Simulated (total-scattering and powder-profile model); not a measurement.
# Reading crystallite size from peak widths: Sr₂NCl

Sr₂NCl (space group R3̄m, No. 166), with a = 3.889 Å and c = 20.898 Å. The lines were simulated for Cu Kα₁ radiation with everything equal but the crystallites: large ones, ones of 50 nm and 20 nm, and ones with a microstrain of 0.4 %. The left panel shows the shape that the simulation gives one line, without its neighbours; the right one shows the widths of all lines.

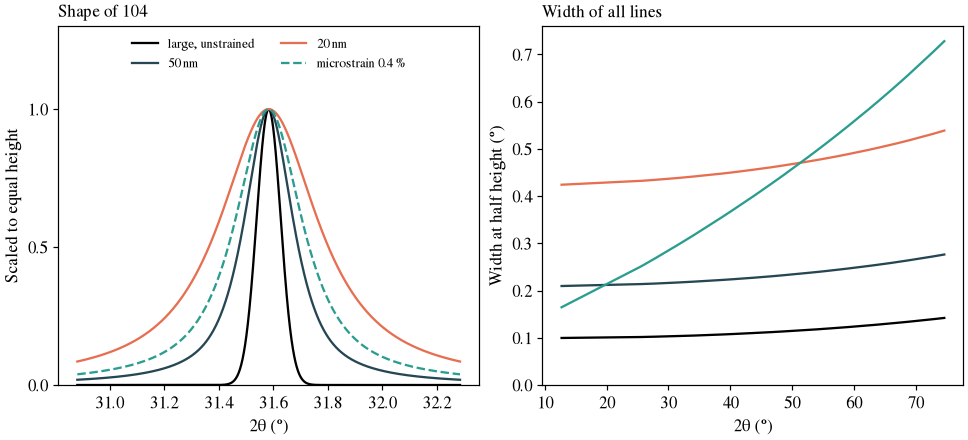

(104) at 31.6° is 0.104° wide for large, unstrained crystallites, which is the instrument's share, and 0.438° for crystallites of 20 nm. Scherrer's formula D = 0.9λ/(β cos θ), with the difference of 0.335° as β, gives 25 nm against the 20 nm put in; the two widths don't simply add, since the instrument's part is Gaussian and that of the size Lorentzian. Microstrain, a spread of the lattice constants, broadens lines by 4ε tan θ and so acts most at high angles (0.165° to 0.728° wide over this range at 0.4 %), while the size broadens them by 1/cos θ, nearly evenly at low angles. That difference tells the two apart.
